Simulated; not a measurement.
# Single-point calculation, with input and output: BSi2H3

BSi2H3, computed with RKS PBE-D4/def2-TZVPP.

The geometry comes from this level: PBE0-D4/def2-TZVP.

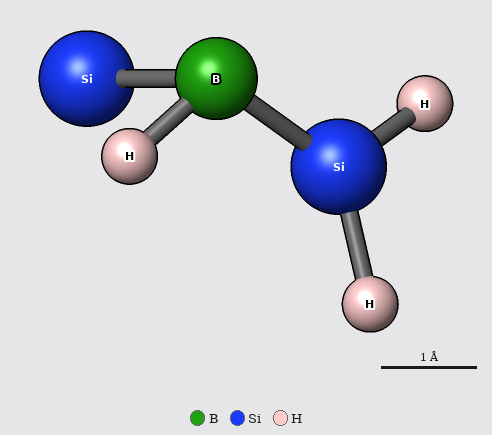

Fig. 1: The structure as given in the input (ball-and-stick view, seen at a tilt). Bond lengths as drawn: B–H 1.28 Å, B–Si 1.83 to 1.84 Å and H–Si 1.48 to 1.49 Å.

Input file:
```yaml
crystal:
  periodic: [false, false, false]
  atoms:
    - {symbol: B, position_ang: [1.114091, 0.138542, 0.099174]}
    - {symbol: Si, position_ang: [-0.545890, 0.129871, -0.695545]}
    - {symbol: Si, position_ang: [0.640587, 0.332537, 1.858469]}
    - {symbol: H, position_ang: [-1.362346, -1.044502, -1.102472]}
    - {symbol: H, position_ang: [-1.257100, 1.382046, -1.053161]}
    - {symbol: H, position_ang: [1.268699, -0.963147, 0.724371]}
basis:
  gaussian: {orbitals: def2-TZVPP}
hamiltonian: {xc: pbe, dispersion: d4}
```

Launched with:
```bash
dft run in.yaml --threads 2 --pin off --events-out ev --progress --plain --max-ram 4352MiB
```

What the program printed:
```
Functional definition: PBE
  name "PBE"
  cite "Perdew, Burke & Ernzerhof, Phys. Rev. Lett. 77, 3865 (1996) doi:10.1103/PhysRevLett.77.3865"
  parent pbe
  parameter kappa = 0.804
  parameter beta = 0.06672455060314922
  exchange = pbe_x(kappa = kappa, mu = beta*pi^2/3)
  correlation = pbe_c(beta = beta)
922 factors; their error is unknown
mean field evaluation 1: about -16458.4368 eV, gradient 5.6e1 eV
mean field evaluation 2: about -16418.6709 eV, gradient 9.9e1 eV
mean field evaluation 4: about -16467.6792 eV, gradient 1.4e1 eV
mean field evaluation 8: about -16468.4045 eV, gradient 2.0e-1 eV
mean field evaluation 16: about -16468.3693 eV, gradient 1.0e-4 eV
mean field -16468.36932435 eV, -605.2014100083 hartree, gradient 4.2e-5 eV, S^2 0.000000; 0 other end points of the search recorded, 0 dependent functions left out
reference -16468.36936244 eV, -605.2014114081 hartree; 18, 18 occupied and 139, 139 virtual orbitals, 922 factors
Total energy: -16468.51592783 eV, -605.2067975868 hartree
```

Summary:

- outcome: converged
- total energy: −16468.5159 eV
- mean-field energy: −16468.3694 eV
- dispersion energy: −0.1466 eV
- SCF solution under orbital rotations: stable
- hardware: 2 threads of Arm Neoverse N1, 23 GiB of memory available, shared host
- wall time: 2.5 s (CPU time 4.7 s)
- peak memory: 0.16 GiB
